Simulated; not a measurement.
# C₄H₁₃NSi: single points with varied inputs

How do the results and run time of C₄H₁₃NSi respond when the settings are drawn wide?

Computed with an electronic-structure code, Gaussian basis. Level: the settings change from run to run.

### 1 The molecule

The structure was relaxed beforehand with PBE0-D4 in a triple-zeta def2 set.

SMILES `CN(C)[SiH](C)C`, 19 atoms, charge 0, spin multiplicity 1.

Atoms are counted from 1 here; the program's logs count them from 0.

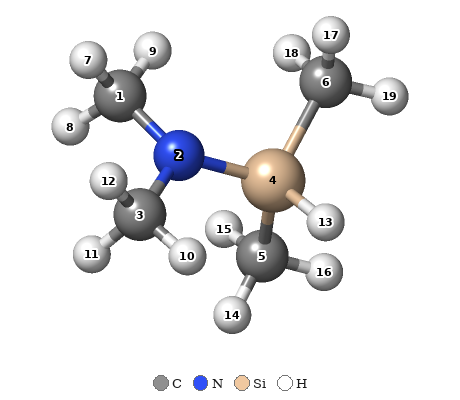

The structure; carbon grey, nitrogen blue, silicon light orange, hydrogen white; atoms are numbered from 1 in the order of the file.

### 2 PBE0/aug-pcseg-2

This run has charge +1, multiplicity 2, atoms shaken by 0.03 Å, density fitting with def2-universal-jkfit.

in.yaml reads:

```yaml
crystal:
  periodic: [false, false, false]
  atoms:
    - {symbol: C, position_ang: [0.460338, -1.634828, 0.913762]}
    - {symbol: N, position_ang: [0.818574, -0.504325, 0.162071]}
    - {symbol: C, position_ang: [2.010124, -0.743212, -0.711711]}
    - {symbol: Si, position_ang: [-0.165808, 0.908874, -0.115610]}
    - {symbol: C, position_ang: [-1.372816, 0.734530, -1.516402]}
    - {symbol: C, position_ang: [-1.111977, 1.398816, 1.451304]}
    - {symbol: H, position_ang: [1.224627, -2.062883, 1.408163]}
    - {symbol: H, position_ang: [-0.032038, -2.463645, 0.189248]}
    - {symbol: H, position_ang: [-0.519666, -1.383959, 1.546345]}
    - {symbol: H, position_ang: [2.327960, 0.151655, -1.150858]}
    - {symbol: H, position_ang: [1.676723, -1.463934, -1.503184]}
    - {symbol: H, position_ang: [2.819658, -1.139759, -0.129398]}
    - {symbol: H, position_ang: [0.743246, 2.067264, -0.465733]}
    - {symbol: H, position_ang: [-0.925214, 0.467413, -2.443688]}
    - {symbol: H, position_ang: [-2.057733, -0.098228, -1.319765]}
    - {symbol: H, position_ang: [-1.984008, 1.616288, -1.616113]}
    - {symbol: H, position_ang: [-0.438072, 1.397311, 2.300652]}
    - {symbol: H, position_ang: [-1.878319, 0.537227, 1.657719]}
    - {symbol: H, position_ang: [-1.668436, 2.245562, 1.390258]}
basis:
  gaussian: {orbitals: aug-pcseg-2, fitting: {mean_field: def2-universal-jkfit}}
total_charge: 1
magnetization: {spin_polarized: true, initial_magnetization: 1}
hamiltonian: {xc: {name: PBE0}}
```

Started as:

```sh
dft run in.yaml --threads 2 --pin off --events-out ev --progress --plain --max-ram 32768MiB --backend cuda --devices 0, --max-vram 18GiB
```

Output:

```text
Functional definition: PBE0
  name "PBE0"
  cite "Adamo & Barone, J. Chem. Phys. 110, 6158 (1999) doi:10.1063/1.478522"
  cite "Perdew, Burke & Ernzerhof, Phys. Rev. Lett. 77, 3865 (1996) doi:10.1103/PhysRevLett.77.3865"
  parent pbe
  parameter a = 0.25
  parameter kappa = 0.804
  parameter beta = 0.06672455060314922
  exchange = (1 - a)*pbe_x(kappa = kappa, mu = beta*pi^2/3) + a*exact_x
  correlation = pbe_c(beta = beta)
739 factors; integrals over basis functions are off by at most 1.2e0 eV
mean field evaluation 1: about -13685.7516 eV, gradient 7.5e1 eV
mean field evaluation 2: about -13667.4335 eV, gradient 9.4e1 eV
mean field evaluation 4: about -13711.4503 eV, gradient 1.3e1 eV
mean field evaluation 8: about -13712.2094 eV, gradient 1.3e-1 eV
mean field evaluation 16: about -13712.2071 eV, gradient 2.9e-4 eV
mean field -13712.20714506 eV, -503.9143181130 hartree, gradient 4.2e-5 eV, S^2 0.756578; 0 other end points of the search recorded, 0 dependent functions left out
reference -13712.20719312 eV, -503.9143198793 hartree; 29, 28 occupied and 550, 551 virtual orbitals, 739 factors
Total energy: -13712.20719312 eV, -503.9143198793 hartree
```

Wall time 18 s (1 × H100 (card shared with other runs) with 2 threads of AMD EPYC 7R13, shared host); peak host memory 1.1 GiB.

⟨S²⟩ 0.757.

### 3 wB97X/6-31G*

Set apart from the defaults: coordinates scaled by 1.12.

in.yaml reads:

```yaml
crystal:
  periodic: [false, false, false]
  atoms:
    - {symbol: C, position_ang: [0.412714, -1.842955, 0.957894]}
    - {symbol: N, position_ang: [0.941220, -0.527474, 0.188520]}
    - {symbol: C, position_ang: [2.187223, -0.824444, -0.792845]}
    - {symbol: Si, position_ang: [-0.187527, 1.015103, -0.105996]}
    - {symbol: C, position_ang: [-1.557196, 0.792426, -1.683140]}
    - {symbol: C, position_ang: [-1.231385, 1.473637, 1.649272]}
    - {symbol: H, position_ang: [1.315784, -2.348374, 1.622080]}
    - {symbol: H, position_ang: [-0.003915, -2.712815, 0.188119]}
    - {symbol: H, position_ang: [-0.493827, -1.561083, 1.728720]}
    - {symbol: H, position_ang: [2.579431, 0.212862, -1.310079]}
    - {symbol: H, position_ang: [1.907045, -1.615778, -1.697204]}
    - {symbol: H, position_ang: [3.128610, -1.306716, -0.165525]}
    - {symbol: H, position_ang: [0.855977, 2.257182, -0.508024]}
    - {symbol: H, position_ang: [-0.983320, 0.533554, -2.733183]}
    - {symbol: H, position_ang: [-2.350224, -0.113230, -1.455331]}
    - {symbol: H, position_ang: [-2.201984, 1.820348, -1.853729]}
    - {symbol: H, position_ang: [-0.474003, 1.566272, 2.605291]}
    - {symbol: H, position_ang: [-2.081239, 0.631987, 1.910743]}
    - {symbol: H, position_ang: [-1.810199, 2.544909, 1.517699]}
basis:
  gaussian: {orbitals: "6-31G*"}
hamiltonian: {xc: {name: wB97X}}
```

Started as:

```sh
dft run in.yaml --threads 2 --pin off --events-out ev --progress --plain --max-ram 32768MiB --backend cpu
```

Output, shortened:

```text
Functional definition: wB97X
  name "wB97X"
  cite "Chai & Head-Gordon, J. Chem. Phys. 128, 084106 (2008) doi:10.1063/1.2834918"
  cite "Becke, J. Chem. Phys. 107, 8554 (1997) doi:10.1063/1.475007"
[...]
  # The coefficients of nought are those of the uniform gas.
[...]
      + exact_x_lr(omega)
[...]
      + integral(e_c_pw_opposite_spin*poly(b97_u_opposite, 1, cos1, cos2, cos3, cos4))
1295 factors; integrals over basis functions are off by at most 7.4e-4 eV
374 factors; integrals over basis functions are off by at most 5.2e-6 eV
[...]
mean field -13721.70156680 eV, -504.2632316767 hartree, gradient 9.3e-6 eV, S^2 0.000000; 0 other end points of the search recorded, 0 dependent functions left out
reference -13721.70153550 eV, -504.2632305264 hartree; 29, 29 occupied and 91, 91 virtual orbitals, 1295 factors
Total energy: -13721.70153550 eV, -504.2632305264 hartree
```

Wall time 12 s (2 threads of AMD EPYC 7R13, shared host).

### 4 PBE/def2-mTZVPP

Set apart from the defaults: multiplicity 3, restricted open-shell orbitals, D4 dispersion, high accuracy, the search for lower states set to light.

in.yaml reads:

```yaml
crystal:
  periodic: [false, false, false]
  atoms:
    - {symbol: C, position_ang: [0.368494, -1.645496, 0.855262]}
    - {symbol: N, position_ang: [0.840375, -0.470959, 0.168321]}
    - {symbol: C, position_ang: [1.952877, -0.736111, -0.707897]}
    - {symbol: Si, position_ang: [-0.167435, 0.906342, -0.094639]}
    - {symbol: C, position_ang: [-1.390354, 0.707524, -1.502803]}
    - {symbol: C, position_ang: [-1.099451, 1.315747, 1.472565]}
    - {symbol: H, position_ang: [1.174807, -2.096763, 1.448285]}
    - {symbol: H, position_ang: [-0.003495, -2.422156, 0.167964]}
    - {symbol: H, position_ang: [-0.440917, -1.393824, 1.543500]}
    - {symbol: H, position_ang: [2.303063, 0.190056, -1.169713]}
    - {symbol: H, position_ang: [1.702719, -1.442659, -1.515361]}
    - {symbol: H, position_ang: [2.793402, -1.166711, -0.147790]}
    - {symbol: H, position_ang: [0.764265, 2.015341, -0.453593]}
    - {symbol: H, position_ang: [-0.877964, 0.476387, -2.440342]}
    - {symbol: H, position_ang: [-2.098414, -0.101098, -1.299403]}
    - {symbol: H, position_ang: [-1.966057, 1.625311, -1.655116]}
    - {symbol: H, position_ang: [-0.423217, 1.398458, 2.326152]}
    - {symbol: H, position_ang: [-1.858249, 0.564274, 1.706020]}
    - {symbol: H, position_ang: [-1.616249, 2.272240, 1.355089]}
basis:
  gaussian: {orbitals: def2-mTZVPP}
magnetization: {spin_polarized: false, initial_magnetization: 2}
hamiltonian: {xc: {name: PBE}, dispersion: d4}
accuracy: high
scf: {lower_state_search: light}
output: {forces: true}
```

Launched as before.

Output, shortened:

```text
Functional definition: PBE
  name "PBE"
  cite "Perdew, Burke & Ernzerhof, Phys. Rev. Lett. 77, 3865 (1996) doi:10.1103/PhysRevLett.77.3865"
  parent pbe
[...]
4382 factors; integrals over basis functions are off by at most 5.0e-8 eV
[...]
mean field -13712.52267576 eV, -503.9259136526 hartree, gradient 8.1e-9 eV, S^2 2.000000; 10 other end points of the search recorded, 0 dependent functions left out
[...]
reference -13712.52268080 eV, -503.9259138377 hartree; 30, 28 occupied and 162, 164 virtual orbitals, 4382 factors
Total energy: -13712.95505415 eV, -503.9418032651 hartree
Atom 0 at     0.368494    -1.645496     0.855262 Å, force    -0.474008    -0.750014     1.502706 eV/Å
Atom 1 at     0.840375    -0.470959     0.168321 Å, force     1.481731    -2.753745    -0.167661 eV/Å
Atom 2 at     1.952877    -0.736111    -0.707897 Å, force     1.490027     0.355454    -0.452659 eV/Å
[...]
Atom 9 at     2.303063     0.190056    -1.169713 Å, force    -0.190676     0.427402    -0.131316 eV/Å
Atom 10 at     1.702719    -1.442659    -1.515361 Å, force    -0.469227    -0.254693     0.017014 eV/Å
Atom 11 at     2.793402    -1.166711    -0.147790 Å, force     0.017997    -0.296157     0.400502 eV/Å
Atom 12 at     0.764265     2.015341    -0.453593 Å, force     0.148172    -0.057332    -0.010956 eV/Å
Atom 13 at    -0.877964     0.476387    -2.440342 Å, force     0.112637    -0.082758    -0.054980 eV/Å
Atom 14 at    -2.098414    -0.101098    -1.299403 Å, force    -0.040623    -0.169095     0.029175 eV/Å
Atom 15 at    -1.966057     1.625311    -1.655116 Å, force    -0.277421     0.414225     0.025956 eV/Å
Atom 16 at    -0.423217     1.398458     2.326152 Å, force     0.124851     0.031467     0.275129 eV/Å
Atom 17 at    -1.858249     0.564274     1.706020 Å, force    -0.245402    -0.141271     0.258377 eV/Å
Atom 18 at    -1.616249     2.272240     1.355089 Å, force    -0.077620     0.178893    -0.022990 eV/Å
Dipole moment:     0.067739    -0.501092     0.122879 e Å
```

Wall time 85 s (2 threads of AMD EPYC 7R13, shared host); peak memory 1.3 GiB.

Largest force 3.608 eV/Å, dipole 2.50 D.

### 5 B3LYP/def2-TZVPD

Set apart from the defaults: atoms shaken by 0.03 Å, finite nuclei, the search for lower states set to full.

in.yaml reads:

```yaml
crystal:
  periodic: [false, false, false]
  atoms:
    - {symbol: C, position_ang: [0.331410, -1.668697, 0.834302]}
    - {symbol: N, position_ang: [0.858152, -0.523306, 0.160429]}
    - {symbol: C, position_ang: [1.933057, -0.728548, -0.745784]}
    - {symbol: Si, position_ang: [-0.184596, 0.906696, -0.093533]}
    - {symbol: C, position_ang: [-1.376790, 0.708286, -1.513113]}
    - {symbol: C, position_ang: [-1.061722, 1.296830, 1.499451]}
    - {symbol: H, position_ang: [1.180621, -2.087495, 1.424653]}
    - {symbol: H, position_ang: [-0.013179, -2.436756, 0.168370]}
    - {symbol: H, position_ang: [-0.448498, -1.405942, 1.545466]}
    - {symbol: H, position_ang: [2.311724, 0.126373, -1.167742]}
    - {symbol: H, position_ang: [1.697646, -1.458493, -1.558371]}
    - {symbol: H, position_ang: [2.798535, -1.179444, -0.118521]}
    - {symbol: H, position_ang: [0.733879, 2.023742, -0.433442]}
    - {symbol: H, position_ang: [-0.906251, 0.505468, -2.431311]}
    - {symbol: H, position_ang: [-2.105596, -0.117783, -1.263750]}
    - {symbol: H, position_ang: [-1.983341, 1.672886, -1.650383]}
    - {symbol: H, position_ang: [-0.361821, 1.411030, 2.337651]}
    - {symbol: H, position_ang: [-1.824647, 0.572212, 1.728860]}
    - {symbol: H, position_ang: [-1.615930, 2.234755, 1.353651]}
basis:
  gaussian: {orbitals: def2-TZVPD, nuclear_model: gaussian}
hamiltonian: {xc: {name: B3LYP}}
scf: {lower_state_search: full}
output: {forces: true}
```

Started as:

```sh
dft run in.yaml --threads 2 --pin off --events-out ev --progress --plain --max-ram 32768MiB --backend cuda --devices 0, --max-vram 18GiB
```

Output, shortened:

```text
Functional definition: B3LYP
  name "B3LYP"
  cite "Stephens, Devlin, Chabalowski & Frisch, J. Phys. Chem. 98, 11623 (1994) doi:10.1021/j100096a001"
  cite "Becke, Phys. Rev. A 38, 3098 (1988) doi:10.1103/PhysRevA.38.3098"
  cite "Lee, Yang & Parr, Phys. Rev. B 37, 785 (1988) doi:10.1103/PhysRevB.37.785"
  cite "Vosko, Wilk & Nusair, Can. J. Phys. 58, 1200 (1980) doi:10.1139/p80-159"
[...]
1827 factors; their error is unknown
[...]
mean field -13731.87788672 eV, -504.6372045359 hartree, gradient 3.0e-5 eV, S^2 0.000000; 0 other end points of the search recorded, 0 dependent functions left out
[...]
reference -13731.87824591 eV, -504.6372177357 hartree; 29, 29 occupied and 316, 316 virtual orbitals, 1827 factors
Total energy: -13731.87824591 eV, -504.6372177357 hartree
Atom 0 at     0.331410    -1.668697     0.834302 Å, force     1.537102    -0.119199     0.961006 eV/Å
[...]
Atom 9 at     2.311724     0.126373    -1.167742 Å, force     0.616051     2.277706    -0.961022 eV/Å
Atom 10 at     1.697646    -1.458493    -1.558371 Å, force     0.171542     0.274000     0.292517 eV/Å
Atom 11 at     2.798535    -1.179444    -0.118521 Å, force    -0.873944     0.381033    -1.139002 eV/Å
Atom 12 at     0.733879     2.023742    -0.433442 Å, force     0.072251    -0.004640    -0.009967 eV/Å
Atom 13 at    -0.906251     0.505468    -2.431311 Å, force     0.641320    -0.383591    -1.214261 eV/Å
Atom 14 at    -2.105596    -0.117783    -1.263750 Å, force     0.607753     0.771662    -0.424007 eV/Å
Atom 15 at    -1.983341     1.672886    -1.650383 Å, force     0.699010    -1.267407     0.179910 eV/Å
Atom 16 at    -0.361821     1.411030     2.337651 Å, force    -0.250524    -0.049758    -0.171399 eV/Å
Atom 17 at    -1.824647     0.572212     1.728860 Å, force    -0.212931    -0.475522     0.296954 eV/Å
Atom 18 at    -1.615930     2.234755     1.353651 Å, force     0.223680     0.008668     0.152143 eV/Å
Dipole moment:    -0.153149    -0.054660    -0.014241 e Å
```

Wall time 12 s (1 × H100 (card shared with other runs) with 2 threads of AMD EPYC 7R13, shared host); peak host memory 0.91 GiB.

Largest force 4.310 eV/Å, dipole 0.78 D.

### 6 r2SCAN/aug-cc-pVTZ

This run has charge +1, multiplicity 2, rVV10 dispersion, relativity set to scalar, high accuracy, the search for lower states set to light.

in.yaml reads:

```yaml
crystal:
  periodic: [false, false, false]
  atoms:
    - {symbol: C, position_ang: [0.368494, -1.645496, 0.855262]}
    - {symbol: N, position_ang: [0.840375, -0.470959, 0.168321]}
    - {symbol: C, position_ang: [1.952877, -0.736111, -0.707897]}
    - {symbol: Si, position_ang: [-0.167435, 0.906342, -0.094639]}
    - {symbol: C, position_ang: [-1.390354, 0.707524, -1.502803]}
    - {symbol: C, position_ang: [-1.099451, 1.315747, 1.472565]}
    - {symbol: H, position_ang: [1.174807, -2.096763, 1.448285]}
    - {symbol: H, position_ang: [-0.003495, -2.422156, 0.167964]}
    - {symbol: H, position_ang: [-0.440917, -1.393824, 1.543500]}
    - {symbol: H, position_ang: [2.303063, 0.190056, -1.169713]}
    - {symbol: H, position_ang: [1.702719, -1.442659, -1.515361]}
    - {symbol: H, position_ang: [2.793402, -1.166711, -0.147790]}
    - {symbol: H, position_ang: [0.764265, 2.015341, -0.453593]}
    - {symbol: H, position_ang: [-0.877964, 0.476387, -2.440342]}
    - {symbol: H, position_ang: [-2.098414, -0.101098, -1.299403]}
    - {symbol: H, position_ang: [-1.966057, 1.625311, -1.655116]}
    - {symbol: H, position_ang: [-0.423217, 1.398458, 2.326152]}
    - {symbol: H, position_ang: [-1.858249, 0.564274, 1.706020]}
    - {symbol: H, position_ang: [-1.616249, 2.272240, 1.355089]}
basis:
  gaussian: {orbitals: aug-cc-pVTZ}
total_charge: 1
magnetization: {spin_polarized: true, initial_magnetization: 1}
hamiltonian: {xc: {name: r2SCAN}, dispersion: rvv10, pseudopotentials: {relativity: scalar}}
accuracy: high
scf: {lower_state_search: light}
output: {forces: true}
```

Same command.

Output, shortened:

```text
Functional definition: r2SCAN+rVV10
  name "r2SCAN+rVV10"
  cite "Furness, Kaplan, Ning, Perdew & Sun, J. Phys. Chem. Lett. 11, 8208 (2020) doi:10.1021/acs.jpclett.0c02405"
  cite "Furness, Kaplan, Ning, Perdew & Sun, J. Phys. Chem. Lett. 11, 9248 (2020) doi:10.1021/acs.jpclett.0c03077"
  cite "Vydrov & Van Voorhis, J. Chem. Phys. 133, 244103 (2010) doi:10.1063/1.3521275"
  cite "Sabatini, Gorni & de Gironcoli, Phys. Rev. B 87, 041108(R) (2013) doi:10.1103/PhysRevB.87.041108"
  cite "Ning et al., Phys. Rev. B 106, 075422 (2022) doi:10.1103/PhysRevB.106.075422"
  parent "r2scan"
[...]
8664 factors; integrals over basis functions are off by at most 3.8e-9 eV
[...]
mean field -13734.02190150 eV, -504.7159956258 hartree, gradient 5.5e-8 eV, S^2 0.757336; 1 other end points of the search recorded, 0 dependent functions left out
[...]
Atom 9 at     2.303063     0.190056    -1.169713 Å, force    -0.104536    -0.062249     0.043404 eV/Å
Atom 10 at     1.702719    -1.442659    -1.515361 Å, force    -0.240499    -0.018775     0.292619 eV/Å
Atom 11 at     2.793402    -1.166711    -0.147790 Å, force    -0.199016    -0.080553     0.020457 eV/Å
Atom 12 at     0.764265     2.015341    -0.453593 Å, force     0.128551    -0.340400     0.024180 eV/Å
Atom 13 at    -0.877964     0.476387    -2.440342 Å, force    -0.022998     0.023549     0.022718 eV/Å
Atom 14 at    -2.098414    -0.101098    -1.299403 Å, force     0.043095     0.036588     0.036681 eV/Å
Atom 15 at    -1.966057     1.625311    -1.655116 Å, force     0.264357     0.104825     0.326313 eV/Å
Atom 16 at    -0.423217     1.398458     2.326152 Å, force    -0.049799     0.044099     0.015056 eV/Å
Atom 17 at    -1.858249     0.564274     1.706020 Å, force     0.000166     0.047737     0.001664 eV/Å
Atom 18 at    -1.616249     2.272240     1.355089 Å, force     0.106461    -0.041782    -0.109852 eV/Å
Dipole moment:     0.281730    -0.546108    -0.063555 e Å
```

It took 43 s on 1 × H100 (card shared with other runs) with 2 threads of AMD EPYC 7R13, shared host; peak host memory 2.6 GiB.

Largest force 3.592 eV/Å, ⟨S²⟩ 0.757.

### 7 CAM-B3LYP/aug-pcseg-2

Options: charge -1, multiplicity 2, relativity set to none.

in.yaml, as its differences from that of step 6:

```diff
@@ -23,8 +23,6 @@
 basis:
-  gaussian: {orbitals: aug-cc-pVTZ}
-total_charge: 1
+  gaussian: {orbitals: aug-pcseg-2}
+total_charge: -1
 magnetization: {spin_polarized: true, initial_magnetization: 1}
-hamiltonian: {xc: {name: r2SCAN}, dispersion: rvv10, pseudopotentials: {relativity: scalar}}
-accuracy: high
-scf: {lower_state_search: light}
+hamiltonian: {xc: {name: CAM-B3LYP}, pseudopotentials: {relativity: none}}
 output: {forces: true}
```

Launched as before.

Output:

```text
Functional definition: CAM-B3LYP
  name "CAM-B3LYP"
  cite "Yanai, Tew & Handy, Chem. Phys. Lett. 393, 51 (2004) doi:10.1016/j.cplett.2004.06.011"
  cite "Iikura, Tsuneda, Yanai & Hirao, J. Chem. Phys. 115, 3540 (2001) doi:10.1063/1.1383587"
  cite "Becke, Phys. Rev. A 38, 3098 (1988) doi:10.1103/PhysRevA.38.3098"
  cite "Lee, Yang & Parr, Phys. Rev. B 37, 785 (1988) doi:10.1103/PhysRevB.37.785"
  cite "Vosko, Wilk & Nusair, Can. J. Phys. 58, 1200 (1980) doi:10.1139/p80-159"
  parameter alpha = 0.19
  parameter beta = 0.46
  parameter omega = 0.33/bohr
  parameter ac = 0.81
  # Exact exchange under (alpha + beta erf(omega r))/r, Becke's under what is left of 1/r.
  exchange = (1 - alpha - beta)*b88_x + beta*b88_x_sr(omega) + alpha*exact_x + beta*exact_x_lr(omega)
  correlation = (1 - ac)*vwn5_c + ac*lyp_c
2141 factors; their error is unknown
1031 factors; integrals over basis functions are off by at most 1.8e-5 eV
mean field evaluation 1: about -13718.1091 eV, gradient 4.6e1 eV
mean field evaluation 2: about -13719.3034 eV, gradient 4.3e1 eV
mean field evaluation 4: about -13728.1716 eV, gradient 2.8e0 eV
mean field evaluation 8: about -13728.2254 eV, gradient 1.1e-1 eV
mean field evaluation 16: about -13728.2125 eV, gradient 7.5e-3 eV
mean field evaluation 32: about -13728.2125 eV, gradient 2.3e-4 eV
mean field evaluation 64: about -13728.1861 eV, gradient 7.9e-1 eV
a density is far from that of the atoms, so the factors are made again for it
3448 factors; integrals over basis functions are off by at most 8.6e-4 eV
1038 factors; integrals over basis functions are off by at most 1.8e-5 eV
mean field evaluation 96: about -13728.2129 eV, gradient 4.1e-7 eV
mean field -13728.21285877 eV, -504.5025172429 hartree, gradient 2.2e-6 eV, S^2 0.750036; 0 other end points of the search recorded, 0 dependent functions left out
the calculation of the forces begins
reference -13728.21296109 eV, -504.5025210032 hartree; 30, 29 occupied and 549, 550 virtual orbitals, 3448 factors
Total energy: -13728.21296109 eV, -504.5025210032 hartree
Atom 0 at     0.368494    -1.645496     0.855262 Å, force    -0.083565    -0.205368     0.145498 eV/Å
Atom 1 at     0.840375    -0.470959     0.168321 Å, force    -0.092225     0.207728    -0.066306 eV/Å
Atom 2 at     1.952877    -0.736111    -0.707897 Å, force     0.182267    -0.025240    -0.114251 eV/Å
Atom 3 at    -0.167435     0.906342    -0.094639 Å, force     0.088108    -0.002596    -0.004719 eV/Å
Atom 4 at    -1.390354     0.707524    -1.502803 Å, force    -0.038440     0.003156    -0.021110 eV/Å
Atom 5 at    -1.099451     1.315747     1.472565 Å, force    -0.048275     0.044013     0.030228 eV/Å
Atom 6 at     1.174807    -2.096763     1.448285 Å, force    -0.064097     0.025869    -0.044180 eV/Å
Atom 7 at    -0.003495    -2.422156     0.167964 Å, force     0.033314     0.063768     0.068085 eV/Å
Atom 8 at    -0.440917    -1.393824     1.543500 Å, force     0.070113    -0.052757    -0.057200 eV/Å
Atom 9 at     2.303063     0.190056    -1.169713 Å, force    -0.005931    -0.079580     0.018349 eV/Å
Atom 10 at     1.702719    -1.442659    -1.515361 Å, force     0.030107     0.057973     0.078593 eV/Å
Atom 11 at     2.793402    -1.166711    -0.147790 Å, force    -0.076439     0.027997    -0.056630 eV/Å
Atom 12 at     0.764265     2.015341    -0.453593 Å, force    -0.100166    -0.082362     0.039042 eV/Å
Atom 13 at    -0.877964     0.476387    -2.440342 Å, force    -0.042042     0.006770     0.048987 eV/Å
Atom 14 at    -2.098414    -0.101098    -1.299403 Å, force     0.055315     0.071018    -0.036149 eV/Å
Atom 15 at    -1.966057     1.625311    -1.655116 Å, force     0.037642    -0.059752     0.009398 eV/Å
Atom 16 at    -0.423217     1.398458     2.326152 Å, force    -0.051258    -0.009175    -0.042929 eV/Å
Atom 17 at    -1.858249     0.564274     1.706020 Å, force     0.072277     0.078585    -0.010283 eV/Å
Atom 18 at    -1.616249     2.272240     1.355089 Å, force     0.033295    -0.070047     0.015578 eV/Å
Dipole moment:    -0.053287     0.493350     0.106108 e Å
```

Run time: 49 s. Hardware: 1 × H100 (card shared with other runs) with 2 threads of AMD EPYC 7R13, shared host; peak host memory 1.5 GiB.

Largest force 0.265 eV/Å, ⟨S²⟩ 0.750.

(Continued in part 2 of 2.)
